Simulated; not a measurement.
**Run report: C₂H₄OSe, molecular dynamics (part 1 of 2)**

The run: molecular dynamics of C₂H₄OSe, SMILES [SeH]C1CO1. Method and program: RKS PBE/6-31G*.

The geometry comes from this level: PBE0-D4/def2-TZVP. Figures and captions count atoms from 1; the log counts them from 0 in places.

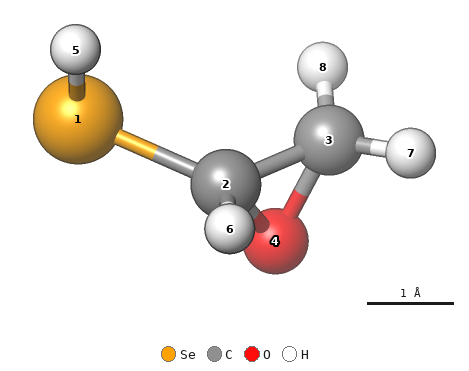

The starting structure (ball-and-stick view, seen at a tilt; atoms are numbered from 1 in the order of the input).

**Key numbers**

| quantity | value |
| --- | --- |
| outcome | finished |
| mean temperature over the second half | 522 K |
| trajectory | 50 steps, 25 fs |
| ensemble | nve |
| temperature in the input | 1000 K |
| time step | 0.5 fs |
| potential energy (last step) | −69510.9555 eV |
| SCF solution under orbital rotations (last step) | stable |
| largest force (length of the vector) (last step) | 3.587 eV/Å |
| dipole moment (last step) | 2.37 D |
| hardware | 2 threads of AMD EPYC, 15 GiB of memory available, shared host |
| wall time | 30 s (CPU time 56 s) |
| peak memory | 0.18 GiB |

**Remarks**

So short a trajectory is not equilibrated.

**Input file**
```yaml
crystal:
  periodic: [false, false, false]
  atoms:
    - {symbol: Se, position_ang: [-0.171200, 0.715563, 1.828342]}
    - {symbol: C, position_ang: [-0.389761, 0.323150, -0.058894]}
    - {symbol: C, position_ang: [0.648491, -0.370351, -0.811231]}
    - {symbol: O, position_ang: [0.480345, 1.041494, -0.888305]}
    - {symbol: H, position_ang: [-0.973716, -0.436329, 2.263122]}
    - {symbol: H, position_ang: [-1.424984, 0.284640, -0.386823]}
    - {symbol: H, position_ang: [0.383937, -0.912342, -1.715749]}
    - {symbol: H, position_ang: [1.538988, -0.702825, -0.286462]}
basis:
  gaussian: {orbitals: "6-31G*"}
hamiltonian: {xc: {name: PBE}}
md: {timestep: 0.5 fs, n_steps: 50, ensemble: nve, temperature: 1000, initial_velocities: maxwell_boltzmann, seed: 368}
```

Launched with:
```bash
dft run in.yaml --threads 2 --pin off --events-out ev --progress --plain --max-ram 4352MiB
```

**Log**
```
Functional definition: PBE
  name "PBE"
  cite "Perdew, Burke & Ernzerhof, Phys. Rev. Lett. 77, 3865 (1996) doi:10.1103/PhysRevLett.77.3865"
  parent pbe
  parameter kappa = 0.804
  parameter beta = 0.06672455060314922
  exchange = pbe_x(kappa = kappa, mu = beta*pi^2/3)
  correlation = pbe_c(beta = beta)
1013 factors; their error is unknown
mean field evaluation 1: about -69507.6494 eV, gradient 4.2e1 eV
mean field evaluation 2: about -69499.6456 eV, gradient 7.3e1 eV
mean field evaluation 4: about -69511.5876 eV, gradient 5.8e0 eV
mean field evaluation 8: about -69511.6545 eV, gradient 1.8e-1 eV
mean field evaluation 16: about -69511.5705 eV, gradient 3.3e-4 eV
mean field -69511.57054199 eV, -2554.5031007833 hartree, gradient 4.4e-5 eV, S^2 0.000000; 0 other end points of the search recorded, 0 dependent functions left out
the calculation of the forces begins
reference -69511.57056684 eV, -2554.5031016967 hartree; 29, 29 occupied and 59, 59 virtual orbitals, 1013 factors
md step     0: t =     0.00 fs  T =  1000.0 K  F+E_penalty+E_count = -69511.57054199 eV  E_kin = 0.775560 eV  conserved = -69510.79498200 eV  (27 SCF iters)
these checks for a lower state are left out or cut short: starts, cluster_reference, orbital_swaps, neighbouring_geometries, increment
1013 factors; their error is unknown
mean field -69511.57141293 eV, -2554.5031327898 hartree, gradient 1.0e-5 eV, S^2 0.000000; 0 other end points of the search recorded, 0 dependent functions left out
the calculation of the forces begins
reference -69511.57143780 eV, -2554.5031337038 hartree; 29, 29 occupied and 59, 59 virtual orbitals, 1013 factors
md step     1: t =     0.50 fs  T =  1001.2 K  F+E_penalty+E_count = -69511.57141293 eV  E_kin = 0.776522 eV  conserved = -69510.79489069 eV  (31 SCF iters)
[... from here on the SCF iterations and repeated set-up lines of each step are left out, up to the last step ...]
md step     2: t =     1.00 fs  T =   977.1 K  F+E_penalty+E_count = -69511.55244596 eV  E_kin = 0.757827 eV  conserved = -69510.79461941 eV  (32 SCF iters)
md step     3: t =     1.50 fs  T =   933.0 K  F+E_penalty+E_count = -69511.51782177 eV  E_kin = 0.723574 eV  conserved = -69510.79424820 eV  (32 SCF iters)
md step     4: t =     2.00 fs  T =   876.1 K  F+E_penalty+E_count = -69511.47333646 eV  E_kin = 0.679464 eV  conserved = -69510.79387219 eV  (32 SCF iters)
md step     5: t =     2.50 fs  T =   814.0 K  F+E_penalty+E_count = -69511.42491474 eV  E_kin = 0.631341 eV  conserved = -69510.79357378 eV  (32 SCF iters)
md step     6: t =     3.00 fs  T =   752.9 K  F+E_penalty+E_count = -69511.37731896 eV  E_kin = 0.583920 eV  conserved = -69510.79339884 eV  (32 SCF iters)
md step     7: t =     3.50 fs  T =   696.3 K  F+E_penalty+E_count = -69511.33339730 eV  E_kin = 0.540045 eV  conserved = -69510.79335200 eV  (32 SCF iters)
md step     8: t =     4.00 fs  T =   645.4 K  F+E_penalty+E_count = -69511.29396864 eV  E_kin = 0.500562 eV  conserved = -69510.79340645 eV  (32 SCF iters)
md step     9: t =     4.50 fs  T =   599.2 K  F+E_penalty+E_count = -69511.25820448 eV  E_kin = 0.464682 eV  conserved = -69510.79352235 eV  (32 SCF iters)
md step    10: t =     5.00 fs  T =   555.2 K  F+E_penalty+E_count = -69511.22423922 eV  E_kin = 0.430577 eV  conserved = -69510.79366195 eV  (32 SCF iters)
md step    11: t =     5.50 fs  T =   510.6 K  F+E_penalty+E_count = -69511.18979363 eV  E_kin = 0.396002 eV  conserved = -69510.79379188 eV  (32 SCF iters)
md step    12: t =     6.00 fs  T =   462.8 K  F+E_penalty+E_count = -69511.15276472 eV  E_kin = 0.358891 eV  conserved = -69510.79387394 eV  (32 SCF iters)
md step    13: t =     6.50 fs  T =   410.0 K  F+E_penalty+E_count = -69511.11187161 eV  E_kin = 0.318009 eV  conserved = -69510.79386268 eV  (32 SCF iters)
md step    14: t =     7.00 fs  T =   352.9 K  F+E_penalty+E_count = -69511.06739032 eV  E_kin = 0.273676 eV  conserved = -69510.79371393 eV  (32 SCF iters)
md step    15: t =     7.50 fs  T =   294.5 K  F+E_penalty+E_count = -69511.02180149 eV  E_kin = 0.228383 eV  conserved = -69510.79341833 eV  (32 SCF iters)
md step    16: t =     8.00 fs  T =   240.9 K  F+E_penalty+E_count = -69510.97988421 eV  E_kin = 0.186854 eV  conserved = -69510.79303004 eV  (32 SCF iters)
md step    17: t =     8.50 fs  T =   200.0 K  F+E_penalty+E_count = -69510.94780521 eV  E_kin = 0.155136 eV  conserved = -69510.79266962 eV  (50 SCF iters)
md step    18: t =     9.00 fs  T =   178.9 K  F+E_penalty+E_count = -69510.93122765 eV  E_kin = 0.138755 eV  conserved = -69510.79247294 eV  (33 SCF iters)
md step    19: t =     9.50 fs  T =   181.5 K  F+E_penalty+E_count = -69510.93325327 eV  E_kin = 0.140744 eV  conserved = -69510.79250905 eV  (33 SCF iters)
md step    20: t =    10.00 fs  T =   207.1 K  F+E_penalty+E_count = -69510.95337413 eV  E_kin = 0.160633 eV  conserved = -69510.79274138 eV  (33 SCF iters)
md step    21: t =    10.50 fs  T =   251.3 K  F+E_penalty+E_count = -69510.98799037 eV  E_kin = 0.194925 eV  conserved = -69510.79306556 eV  (32 SCF iters)
md step    22: t =    11.00 fs  T =   307.6 K  F+E_penalty+E_count = -69511.03196431 eV  E_kin = 0.238581 eV  conserved = -69510.79338357 eV  (32 SCF iters)
md step    23: t =    11.50 fs  T =   369.4 K  F+E_penalty+E_count = -69511.08015904 eV  E_kin = 0.286516 eV  conserved = -69510.79364353 eV  (32 SCF iters)
md step    24: t =    12.00 fs  T =   431.3 K  F+E_penalty+E_count = -69511.12831478 eV  E_kin = 0.334479 eV  conserved = -69510.79383529 eV  (32 SCF iters)
md step    25: t =    12.50 fs  T =   489.1 K  F+E_penalty+E_count = -69511.17328386 eV  E_kin = 0.379316 eV  conserved = -69510.79396807 eV  (32 SCF iters)
md step    26: t =    13.00 fs  T =   540.1 K  F+E_penalty+E_count = -69511.21296296 eV  E_kin = 0.418914 eV  conserved = -69510.79404857 eV  (32 SCF iters)
md step    27: t =    13.50 fs  T =   583.0 K  F+E_penalty+E_count = -69511.24620369 eV  E_kin = 0.452128 eV  conserved = -69510.79407581 eV  (32 SCF iters)
md step    28: t =    14.00 fs  T =   617.3 K  F+E_penalty+E_count = -69511.27278041 eV  E_kin = 0.478730 eV  conserved = -69510.79405057 eV  (32 SCF iters)
md step    29: t =    14.50 fs  T =   643.9 K  F+E_penalty+E_count = -69511.29334342 eV  E_kin = 0.499364 eV  conserved = -69510.79397895 eV  (32 SCF iters)
md step    30: t =    15.00 fs  T =   664.5 K  F+E_penalty+E_count = -69511.30926828 eV  E_kin = 0.515386 eV  conserved = -69510.79388198 eV  (32 SCF iters)
md step    31: t =    15.50 fs  T =   681.4 K  F+E_penalty+E_count = -69511.32229211 eV  E_kin = 0.528496 eV  conserved = -69510.79379617 eV  (32 SCF iters)
md step    32: t =    16.00 fs  T =   696.5 K  F+E_penalty+E_count = -69511.33391271 eV  E_kin = 0.540144 eV  conserved = -69510.79376905 eV  (32 SCF iters)
md step    33: t =    16.50 fs  T =   710.2 K  F+E_penalty+E_count = -69511.34465423 eV  E_kin = 0.550815 eV  conserved = -69510.79383957 eV  (31 SCF iters)
md step    34: t =    17.00 fs  T =   721.4 K  F+E_penalty+E_count = -69511.35350031 eV  E_kin = 0.559489 eV  conserved = -69510.79401095 eV  (32 SCF iters)
md step    35: t =    17.50 fs  T =   726.8 K  F+E_penalty+E_count = -69511.35789554 eV  E_kin = 0.563665 eV  conserved = -69510.79423035 eV  (32 SCF iters)
md step    36: t =    18.00 fs  T =   722.3 K  F+E_penalty+E_count = -69511.35457192 eV  E_kin = 0.560170 eV  conserved = -69510.79440182 eV  (32 SCF iters)
md step    37: t =    18.50 fs  T =   704.7 K  F+E_penalty+E_count = -69511.34099031 eV  E_kin = 0.546555 eV  conserved = -69510.79443551 eV  (32 SCF iters)
md step    38: t =    19.00 fs  T =   673.5 K  F+E_penalty+E_count = -69511.31665717 eV  E_kin = 0.522349 eV  conserved = -69510.79430854 eV  (32 SCF iters)
md step    39: t =    19.50 fs  T =   631.0 K  F+E_penalty+E_count = -69511.28343548 eV  E_kin = 0.489347 eV  conserved = -69510.79408890 eV  (31 SCF iters)
md step    40: t =    20.00 fs  T =   581.1 K  F+E_penalty+E_count = -69511.24454014 eV  E_kin = 0.450652 eV  conserved = -69510.79388766 eV  (32 SCF iters)
md step    41: t =    20.50 fs  T =   527.5 K  F+E_penalty+E_count = -69511.20291774 eV  E_kin = 0.409144 eV  conserved = -69510.79377346 eV  (32 SCF iters)
md step    42: t =    21.00 fs  T =   472.6 K  F+E_penalty+E_count = -69511.16023783 eV  E_kin = 0.366512 eV  conserved = -69510.79372597 eV  (32 SCF iters)
md step    43: t =    21.50 fs  T =   417.1 K  F+E_penalty+E_count = -69511.11715897 eV  E_kin = 0.323488 eV  conserved = -69510.79367129 eV  (33 SCF iters)
md step    44: t =    22.00 fs  T =   362.1 K  F+E_penalty+E_count = -69511.07440089 eV  E_kin = 0.280847 eV  conserved = -69510.79355348 eV  (32 SCF iters)
md step    45: t =    22.50 fs  T =   309.8 K  F+E_penalty+E_count = -69511.03361461 eV  E_kin = 0.240245 eV  conserved = -69510.79336928 eV  (32 SCF iters)
md step    46: t =    23.00 fs  T =   263.4 K  F+E_penalty+E_count = -69510.99747501 eV  E_kin = 0.204317 eV  conserved = -69510.79315812 eV  (32 SCF iters)
md step    47: t =    23.50 fs  T =   227.1 K  F+E_penalty+E_count = -69510.96912537 eV  E_kin = 0.176158 eV  conserved = -69510.79296762 eV  (32 SCF iters)
md step    48: t =    24.00 fs  T =   204.5 K  F+E_penalty+E_count = -69510.95145706 eV  E_kin = 0.158626 eV  conserved = -69510.79283126 eV  (32 SCF iters)
md step    49: t =    24.50 fs  T =   198.3 K  F+E_penalty+E_count = -69510.94657194 eV  E_kin = 0.153808 eV  conserved = -69510.79276425 eV  (50 SCF iters)
these checks for a lower state are left out or cut short: starts, cluster_reference, orbital_swaps, neighbouring_geometries, increment
1013 factors; their error is unknown
mean field evaluation 416: about -69510.9555 eV, gradient 2.3e-3 eV
mean field -69510.95550317 eV, -2554.4804985235 hartree, gradient 9.4e-6 eV, S^2 0.000000; 0 other end points of the search recorded, 0 dependent functions left out
the calculation of the forces begins
reference -69510.95552870 eV, -2554.4804994619 hartree; 29, 29 occupied and 59, 59 virtual orbitals, 1013 factors
1013 factors; their error is unknown
mean field -69510.95550317 eV, -2554.4804985235 hartree, gradient 9.4e-6 eV, S^2 0.000000; 1 other end points of the search recorded, 0 dependent functions left out
the calculation of the forces begins
reference -69510.95552870 eV, -2554.4804994619 hartree; 29, 29 occupied and 59, 59 virtual orbitals, 1013 factors
md step    50: t =    25.00 fs  T =   209.8 K  F+E_penalty+E_count = -69510.95550317 eV  E_kin = 0.162731 eV  conserved = -69510.79277247 eV  (50 SCF iters)
```

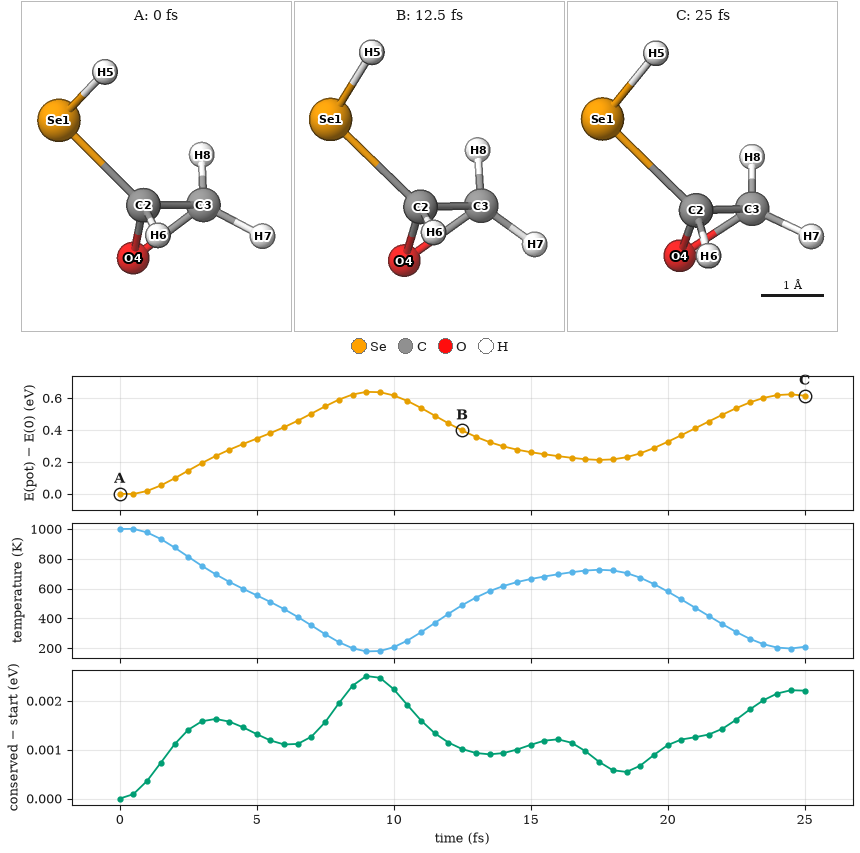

Frames of the molecular dynamics (ball-and-stick, seen at a tilt) above the curves, on which the letters mark them. The trajectory kept here has 51 frames over 25 fs. The temperature starts at 1000 K, ranges from 179 to 1001 K and averages 522 K over the second half. The potential energy ends 0.615 eV above its first value. The conserved quantity stays within 0.0025 eV. After an unweighted best fit of the last frame on the first, the root-mean-square displacement is 0.18 Å, and H6 has moved furthest (0.35 Å).

```
Total energy: -69510.95552870 eV, -2554.4804994619 hartree
Atom 0 at    -0.175266     0.730877     1.862474 Å, force    -0.945749    -1.626680    -0.780799 eV/Å
Atom 1 at    -0.416416     0.277078    -0.192654 Å, force    -2.339232     0.629247     2.170501 eV/Å
Atom 2 at     0.679458    -0.369814    -0.903688 Å, force    -0.599780    -1.997014     0.052387 eV/Å
Atom 3 at     0.489534     1.011343    -0.869857 Å, force     1.714349     2.492605    -1.927557 eV/Å
Atom 4 at    -0.704838    -0.647302     2.410515 Å, force     0.408751     1.156543    -0.484686 eV/Å
Atom 5 at    -1.433857     0.409991    -0.717983 Å, force     0.774853    -0.669861     1.431812 eV/Å
Atom 6 at     0.235146    -0.963346    -1.723321 Å, force     0.881900     0.238665    -0.542085 eV/Å
Atom 7 at     1.549062    -0.744848    -0.366452 Å, force     0.104908    -0.223505     0.080427 eV/Å
Dipole moment:    -0.106960    -0.438334    -0.199167 e Å
```

**Trajectory as extended XYZ (Å, eV, eV/Å), 24 of the 51 frames kept, from step=0 to step=50**
```
8
Properties=species:S:1:pos:R:3:forces:R:3 step=0 time_fs=0.0 energy=-69511.57054 temperature=1000.0
Se   -0.1712    0.7156    1.8283    0.3145   0.5081   0.4217
C    -0.3898    0.3231   -0.0589   -0.4420  -0.1045   0.2341
C     0.6485   -0.3704   -0.8112    0.2588  -0.5305  -0.1382
O     0.4803    1.0415   -0.8883    0.2895   0.9689  -0.3980
H    -0.9737   -0.4363    2.2631   -0.2783  -0.3901   0.1555
H    -1.4250    0.2846   -0.3868   -0.4177  -0.0203  -0.1001
H     0.3839   -0.9123   -1.7157   -0.0703  -0.2528  -0.3544
H     1.5390   -0.7028   -0.2865    0.3455  -0.1788   0.1795
8
Properties=species:S:1:pos:R:3:forces:R:3 step=2 time_fs=1.0 energy=-69511.55245 temperature=977.1
Se   -0.1719    0.7158    1.8299    0.7593   1.0543   0.1906
C    -0.3954    0.3214   -0.0587   -0.8149  -0.1977  -0.3636
C     0.6470   -0.3806   -0.8161    0.1458   0.0190  -0.1638
O     0.4872    1.0488   -0.8940   -0.1464   0.3529   0.0532
H    -0.9389   -0.4171    2.2873   -0.6367  -0.9131   0.3098
H    -1.4673    0.2609   -0.3563    0.5011   0.1242  -0.0709
H     0.4341   -0.8897   -1.7577   -0.1896  -0.2574  -0.1192
H     1.5281   -0.7110   -0.2749    0.3814  -0.1821   0.1639
8
Properties=species:S:1:pos:R:3:forces:R:3 step=4 time_fs=2.0 energy=-69511.47334 temperature=876.1
Se   -0.1725    0.7161    1.8314    1.0523   1.4110   0.0071
C    -0.4016    0.3196   -0.0587   -1.0137  -0.3068  -0.8234
C     0.6456   -0.3909   -0.8211    0.1334   0.4134  -0.2872
O     0.4939    1.0564   -0.8996   -0.5304  -0.2133   0.4611
H    -0.9102   -0.4065    2.3143   -0.8489  -1.2459   0.4082
H    -1.5050    0.2384   -0.3265    1.1925   0.2645  -0.1180
H     0.4825   -0.8694   -1.8007   -0.2749  -0.1832   0.2833
H     1.5207   -0.7209   -0.2617    0.2897  -0.1396   0.0689
```
